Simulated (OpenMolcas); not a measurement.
# Fe²⁺ among point charges: CASSCF levels and susceptibility, part 2 of 2

Aim: the splitting of the states of Fe²⁺ in the field of 6 point charges, its lowest levels with spin-orbit coupling and its magnetic susceptibility.

OpenMolcas 26.06; ANO-RCC-VDZP, DKH2, active space 6 electrons in 5 orbitals (3d), orbitals: per spin and parity. Surroundings: 6 point charges of -1.5 e arranged as a trigonal antiprism (D3d), 1.93 Å from the ion, with a polar angle of 53.1° against the regular 54.74°. The steps go on from the part before.

## 6. RASSI: spin-orbit coupling between the states

File a.inp:

```
&RASSI
NrOfJobIphs=3 5 45 50
1 2 3 4 5
1 2 3 4 5 6 7 8 9 10 11 12 13 14 15 16 17 18 19 20 21 22 23 24 25 26 27
28 29 30 31 32 33 34 35 36 37 38 39 40 41 42 43 44 45
1 2 3 4 5 6 7 8 9 10 11 12 13 14 15 16 17 18 19 20 21 22 23 24 25 26 27
28 29 30 31 32 33 34 35 36 37 38 39 40 41 42 43 44 45 46 47 48 49 50
IphNames
JOB001
JOB002
JOB003
EJob
SpinOrbit
DIPRint=1.0
SOCoupling=1000.0
Subsets=2
Property=9
'ANGMOM' 1 'ANGMOM' 2 'ANGMOM' 3 'MLTPL  1' 1 'MLTPL  1' 2 'MLTPL  1' 3
'AMFI' 1 'AMFI' 2 'AMFI' 3
SOProperty=3
'ANGMOM' 1 'ANGMOM' 2 'ANGMOM' 3
```

Run with:

```
$ OMP_NUM_THREADS=1 MOLCAS_MEM=1689 MOLCAS_PROJECT=a pymolcas a.inp > a.log
```

What it wrote:

```text
SPIN-FREE ENERGIES:
  (Shifted by EMIN (a.u.) =      -1275.4736497997)

 SF State       Relative EMIN(au)   Rel lowest level(eV)    D:o, cm**(-1)      L_eff

     1             0.0000000000        0.0000000000              0.0000         2.0
     2             0.0000000028        0.0000000772              0.0006         2.0
     3             0.0032115280        0.0873901292            704.8489         2.0
     4             0.0283524366        0.7715091021           6222.6406         2.0
     5             0.0283524748        0.7715101431           6222.6490         2.0
     6             0.0928485236        2.5265370382          20377.8955         4.0
     7             0.0935696901        2.5461609774          20536.1732         4.4
     8             0.0935697144        2.5461616389          20536.1786         4.4
     9             0.0968647246        2.6358234348          21259.3497         4.5
    10             0.0968648422        2.6358266350          21259.3755         4.5
    11             0.1000599378        2.7227696146          21960.6180         4.6
    12             0.1039850601        2.8295776341          22822.0827         4.0
    13             0.1039850714        2.8295779407          22822.0852         4.0
    14             0.1121826373        3.0526450728          24621.2430         4.1
    15             0.1132495662        3.0816776877          24855.4068         4.5
    16             0.1132495897        3.0816783266          24855.4119         4.5
    17             0.1192631932        3.2453168154          26175.2454         2.9
    18             0.1192632389        3.2453180588          26175.2554         2.9
    19             0.1223292962        3.3287497270          26848.1772         2.8
    20             0.1223358573        3.3289282639          26849.6172         3.7
    21             0.1228387148        3.3426117157          26959.9817         3.6
    22             0.1228388361        3.3426150157          26960.0083         3.6
    23             0.1275459473        3.4707020369          27993.0998         3.5
    24             0.1275460307        3.4707043046          27993.1181         3.5
    25             0.1324799994        3.6049644327          29075.9990         3.6
    26             0.1324800092        3.6049646998          29076.0012         3.6
    51             0.1339488049        3.6449326683          29398.3646         5.1
    27             0.1340577879        3.6478982459          29422.2836         2.9
    28             0.1344634429        3.6589366813          29511.3146         3.3
    29             0.1366283440        3.7178466406          29986.4554         3.9
    52             0.1378576942        3.7512989642          30256.2666         5.2
    53             0.1378579545        3.7513060467          30256.3237         5.2
    30             0.1391635874        3.7868341293          30542.8771         4.1
    31             0.1391636581        3.7868360508          30542.8926         4.1
    54             0.1401814473        3.8145315069          30766.2715         5.6
    55             0.1476452826        4.0176328134          32404.3940         5.6
    56             0.1476456856        4.0176437782          32404.4824         5.6
    57             0.1497069950        4.0737348634          32856.8875         5.7
    32             0.1513667170        4.1188982003          33221.1544         3.8
    33             0.1553179873        4.2264177429          34088.3580         3.5
Eigenvalues of complex Hamiltonian:
   -----------------------------------
  (Shifted by EMIN (a.u.) =      -1275.4736497997)

 SO State       Relative EMIN(au)   Rel lowest level(eV)    D:o, cm**(-1)     J-value

     1            -0.0014276296        0.0000000000              0.0000         1.9
     2            -0.0014276296        0.0000000010              0.0000         1.9
     3            -0.0009713749        0.0124153229            100.1363         2.7
     4            -0.0007361739        0.0188154680            151.7570         2.4
     5            -0.0002775961        0.0312940049            252.4032         2.7
     6            -0.0002775929        0.0312940939            252.4039         2.7
     7             0.0003131732        0.0473696564            382.0620         2.6
     8             0.0003131752        0.0473697103            382.0625         2.6
     9             0.0009988252        0.0660271992            532.5453         1.8
    10             0.0010068412        0.0662453243            534.3046         1.8
    11             0.0031960720        0.1258173294           1014.7852         2.8
    12             0.0032021376        0.1259823820           1016.1164         2.7
    13             0.0032021377        0.1259823849           1016.1165         2.7
    14             0.0032194065        0.1264522947           1019.9065         2.3
    15             0.0032194080        0.1264523351           1019.9069         2.3
    16             0.0280702211        0.8026774097           6474.0299         2.0
    17             0.0280708493        0.8026945021           6474.1678         2.0
    18             0.0282160065        0.8066444327           6506.0261         2.5
    19             0.0282160071        0.8066444485           6506.0262         2.5
    20             0.0283563698        0.8104639118           6536.8323         2.6
    21             0.0283564067        0.8104649162           6536.8404         2.6
    22             0.0284539455        0.8131190824           6558.2477         2.5
    23             0.0285420141        0.8155155488           6577.5765         2.4
    24             0.0286224419        0.8177041023           6595.2284         2.0
    25             0.0286224426        0.8177041220           6595.2285         2.0
    26             0.0922291874        2.5485318210          20555.2954         3.8
    27             0.0922627737        2.5494457528          20562.6667         3.7
    28             0.0922627816        2.5494459676          20562.6685         3.7
    29             0.0928217844        2.5646572073          20685.3554         3.3
    30             0.0928217928        2.5646574369          20685.3572         3.3
    31             0.0937521832        2.5899746490          20889.5543         3.1
    32             0.0937522034        2.5899751988          20889.5588         3.1
    33             0.0938626994        2.5929819465          20913.8098         2.9
    34             0.0939781725        2.5961241301          20939.1532         3.3
    35             0.0959296582        2.6492267619          21367.4548         4.0
    36             0.0959579617        2.6499969398          21373.6668         4.0
    37             0.0966810385        2.6696728606          21532.3638         4.0
    38             0.0966811398        2.6696756185          21532.3860         4.0
    39             0.0975335110        2.6928698212          21719.4599         3.9
    40             0.0975335302        2.6928703427          21719.4641         3.9
    41             0.0997913304        2.7543082151          22214.9939         3.8
Weights of the five most important spin-orbit-free states for each spin-orbit state.

 SO State  Total energy (au)           Spin-free states, spin, and weights
 -------------------------------------------------------------------------------------------------------
    1        -0.001428       2 2.0  0.4935    1 2.0  0.4882    3 2.0  0.0160    4 2.0  0.0008    5 2.0  0.0007
    2        -0.001428       1 2.0  0.4935    2 2.0  0.4882    3 2.0  0.0160    5 2.0  0.0008    4 2.0  0.0007
    3        -0.000971       1 2.0  0.4724    2 2.0  0.4724    3 2.0  0.0533    4 2.0  0.0006    5 2.0  0.0006
    4        -0.000736       1 2.0  0.4987    2 2.0  0.4987    4 2.0  0.0010    5 2.0  0.0010   28 1.0  0.0001
    5        -0.000278       1 2.0  0.9538    3 2.0  0.0373    2 2.0  0.0061    5 2.0  0.0011    4 2.0  0.0010
    6        -0.000278       2 2.0  0.9538    3 2.0  0.0373    1 2.0  0.0061    4 2.0  0.0011    5 2.0  0.0010
    7         0.000313       2 2.0  0.4770    1 2.0  0.4743    3 2.0  0.0452    4 2.0  0.0023    5 2.0  0.0004
    8         0.000313       1 2.0  0.4770    2 2.0  0.4743    3 2.0  0.0452    5 2.0  0.0023    4 2.0  0.0004
    9         0.000999       2 2.0  0.4963    1 2.0  0.4963    3 2.0  0.0030    4 2.0  0.0018    5 2.0  0.0018
   10         0.001007       2 2.0  0.4980    1 2.0  0.4980    4 2.0  0.0016    5 2.0  0.0016   17 1.0  0.0001
   11         0.003196       3 2.0  0.9376    1 2.0  0.0280    2 2.0  0.0280    5 2.0  0.0027    4 2.0  0.0027
   12         0.003202       3 2.0  0.9432    1 2.0  0.0375    2 2.0  0.0141    5 2.0  0.0029    4 2.0  0.0014
```

Time for these steps: 29 s (1 thread of Intel Xeon Platinum 8488C (Sapphire Rapids), shared host).

States without spin-orbit coupling:

```tsv
state	degeneracy	E (cm-1)	free-ion L (%)
5E	2	0	D (100)
5A1	1	705	D (100)
5E	2	6223	D (100)
3A2	1	20378	H (64)
3E	2	20536	H (77)
3E	2	21259	H (78)
3A1	1	21961	H (84)
3E	2	22822	H (50)
3A2	1	24621	H (63)
3E	2	24855	H (75)
3E	2	26175	P (58)
3A2	1	26848	P (58)
3A1	1	26850	G (78)
3E	2	26960	G (57)
3E	2	27993	G (64)
3E	2	29076	F (53)
1A1	1	29398	I (60)
3A2	1	29422	F (89)
3A1	1	29511	F (69)
3A2	1	29986	G (44)
1E	2	30256	I (69)
3E	2	30543	G (63)
1A2	1	30766	I (81)
1E	2	32404	I (89)
```

With spin-orbit coupling:

```json
{"E (cm-1)": "0.0", "Degeneracy": "2", "Label": "E", "2S+1": "5", "g": "0.00 0.00 10.56"}
{"E (cm-1)": "100.1", "Degeneracy": "1", "Label": "A1", "2S+1": "5", "g": ""}
{"E (cm-1)": "151.8", "Degeneracy": "1", "Label": "A2", "2S+1": "5", "g": ""}
{"E (cm-1)": "252.4", "Degeneracy": "2", "Label": "E", "2S+1": "5", "g": "0.00 0.00 2.15"}
{"E (cm-1)": "382.1", "Degeneracy": "2", "Label": "E", "2S+1": "5", "g": "0.00 0.00 1.88"}
{"E (cm-1)": "532.5", "Degeneracy": "1", "Label": "A1", "2S+1": "5", "g": ""}
{"E (cm-1)": "534.3", "Degeneracy": "1", "Label": "A2", "2S+1": "5", "g": ""}
{"E (cm-1)": "1015", "Degeneracy": "1", "Label": "A1", "2S+1": "5", "g": ""}
{"E (cm-1)": "1016", "Degeneracy": "2", "Label": "E", "2S+1": "5", "g": "0.00 0.00 2.80"}
{"E (cm-1)": "1020", "Degeneracy": "2", "Label": "E", "2S+1": "5", "g": "0.00 0.00 6.69"}
{"E (cm-1)": "6474", "Degeneracy": "1", "Label": "A2", "2S+1": "5", "g": ""}
{"E (cm-1)": "6474", "Degeneracy": "1", "Label": "A1", "2S+1": "5", "g": ""}
{"E (cm-1)": "6506", "Degeneracy": "2", "Label": "E", "2S+1": "5", "g": "0.00 0.00 4.39"}
{"E (cm-1)": "6537", "Degeneracy": "2", "Label": "E", "2S+1": "5", "g": "0.00 0.00 0.64"}
{"E (cm-1)": "6558", "Degeneracy": "1", "Label": "A2", "2S+1": "5", "g": ""}
{"E (cm-1)": "6578", "Degeneracy": "1", "Label": "A1", "2S+1": "5", "g": ""}
{"E (cm-1)": "6595", "Degeneracy": "2", "Label": "E", "2S+1": "5", "g": "0.00 0.00 7.12"}
{"E (cm-1)": "20555", "Degeneracy": "1", "Label": "A1", "2S+1": "3", "g": ""}
{"E (cm-1)": "20563", "Degeneracy": "2", "Label": "E", "2S+1": "3", "g": "0.00 0.00 4.37"}
{"E (cm-1)": "20685", "Degeneracy": "2", "Label": "E", "2S+1": "3", "g": "0.00 0.00 8.60"}
{"E (cm-1)": "20890", "Degeneracy": "2", "Label": "E", "2S+1": "3", "g": "0.00 0.00 4.82"}
{"E (cm-1)": "20914", "Degeneracy": "1", "Label": "A1", "2S+1": "3", "g": ""}
{"E (cm-1)": "20939", "Degeneracy": "1", "Label": "A2", "2S+1": "3", "g": ""}
{"E (cm-1)": "21367", "Degeneracy": "1", "Label": "A2", "2S+1": "3", "g": ""}
```

The table of states holds 24 of 67 computed; the rest, higher up, is left out. Principal g values are given for doublets only; a zero marks a field direction without first-order Zeeman splitting.

Powder χT (cm³ K/mol): 3.51 at 2 K, 3.56 at 5 K, 3.63 at 10 K, 3.77 at 20 K, 4.09 at 50 K, 4.29 at 100 K, 4.31 at 150 K, 4.27 at 200 K, 4.22 at 250 K, 4.17 at 300 K.

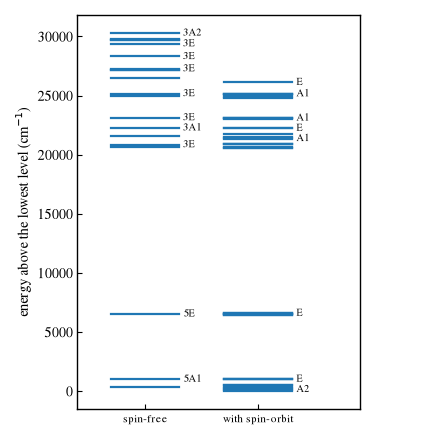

The states in the field without (left) and with (right) spin-orbit coupling.

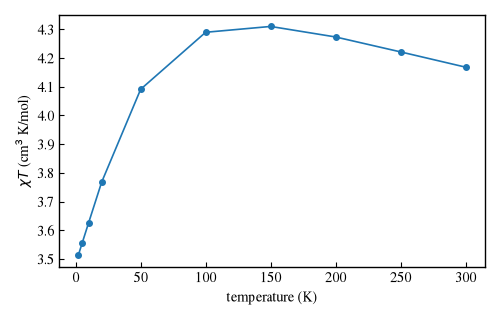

χT against temperature.

## 7. Results

The summary covers parts 1 to 2.

| quantity | value |
| --- | --- |
| method | CASSCF |
| spin-free ground state | 5E, 2-fold in its orbital part |
| first state of the same spin within the active space | 5A1 at 705 cm⁻¹ |
| lowest level | 2-fold E, g = 0.00, 0.00, 10.56 |
| next level | 100.1 cm⁻¹ |
| χT at 300 K | 4.17 cm³ K/mol |
| effective moment at 300 K | 5.77 μB |

What this shows: The spin-free ground state (5E) comes to 100 % from free-ion D terms and keeps the highest spin of the shell. χT at 300 K is 4.17, against 3.01 cm³ K/mol for the spin alone, so orbital moment adds to it. An active space of the d shell alone favours high spin; real ions in strong fields can be low spin. The field of point charges can differ much from that of real complexes. With metal d orbitals alone active, the gaps between spin states are rough; where two lie within a few thousand cm-1, their order is open. Point charges carry no covalency, so the field is a model and not that of real ligands.
